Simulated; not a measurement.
# As_Si in Si₃N₄: formation energy and charge states

As on a Si site (As_Si) in Si₃N₄ (P6₃/m), in a supercell of 126 atoms, by PBEsol. Formation energies are given with chemical potentials of the pure elements. For Si that is the Si-rich limit. Other conditions shift all charge states alike, by an amount that depends on the compounds of As too. The solid line is the lowest formation energy, dotted lines continue each charge state, and the slope is the charge.

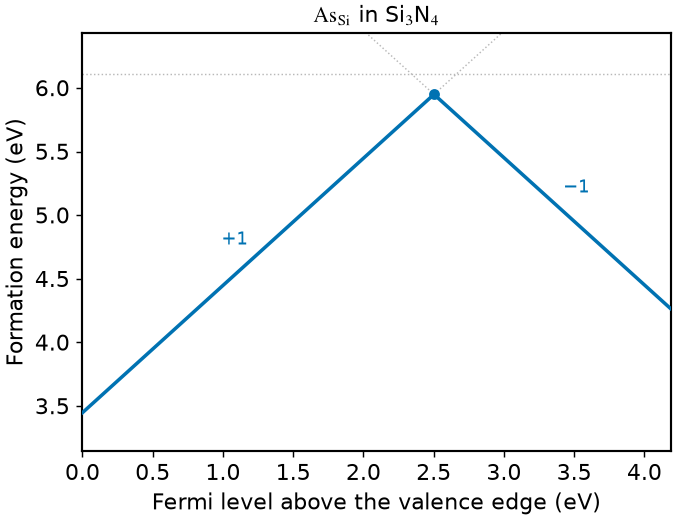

From the valence edge to the conduction edge the lowest charge state goes +1 → −1. The transition level is ε(+1/−1) = 2.50 eV, counted from the valence edge. 0 is never the lowest state: the defect goes from +1 straight to −1, which is called negative-U behaviour.

Charge states from +1 to −1 were run. The corrections for finite cell size reach 0.28 eV. PBEsol gives a gap of 4.19 eV, probably less than the measured one, and it can misplace deep levels by an eV or more. As is taken from the pure element. If one of its compounds is more stable under these conditions, the defect costs more, by the same amount in every charge state.

Values given without a source come from calculations.

Measured cost of this study's runs, whether or not they are used above, all on 4 threads of Arm Neoverse V1, shared host:

| run | level | formula | atoms | charge | k-mesh | cutoff | runs | wall time |
| --- | --- | --- | --- | --- | --- | --- | --- | --- |
| relaxation of atoms | PBEsol | Si53AsN72 | 126 | -1 | 1×1×1 | 420 eV | 1 | 9.9 min |
| relaxation of atoms | PBEsol, spin-polarised | Si53AsN72 | 126 | 0 | 1×1×1 | 420 eV | 1 | 8.4 min |
| relaxation of atoms | PBEsol | Si53AsN72 | 126 | +1 | 1×1×1 | 420 eV | 1 | 2.8 min |
| relaxation of atoms | PBEsol | Si3N4 | 42 | 0 | 1×1×3 | 420 eV | 1 | 12 s |
| SCF and bands | PBEsol | Si3N4 | 14 | 0 | 4×4×9 | 420 eV | 2 | 12 s each |
| SCF, from a saved state | PBEsol | Si53AsN72 | 126 | -1 | 2×2×2 | 420 eV | 1 | 3.9 min |
| SCF, from a saved state | PBEsol, spin-polarised | Si53AsN72 | 126 | 0 | 2×2×2 | 420 eV | 2 | 9.2 to 9.6 min each |
| SCF and fields at the nuclei, from a saved state | PBEsol, spin-polarised | Si53AsN72 | 126 | 0 | 2×2×2 | 420 eV | 1 | 7.6 min |
| SCF, from a saved state | PBEsol | Si53AsN72 | 126 | +1 | 2×2×2 | 420 eV | 1 | 3.6 min |
| SCF | PBEsol | Si3N4 | 42 | 0 | 2×2×6 | 420 eV | 1 | 17 s |
| place-levels (post-processing) | PBEsol | Si53AsN72 | 126 | 0 | – | – | 1 | 0.51 s |

Each time is that of one step. Some steps read the files of earlier runs, which need not all be listed here.
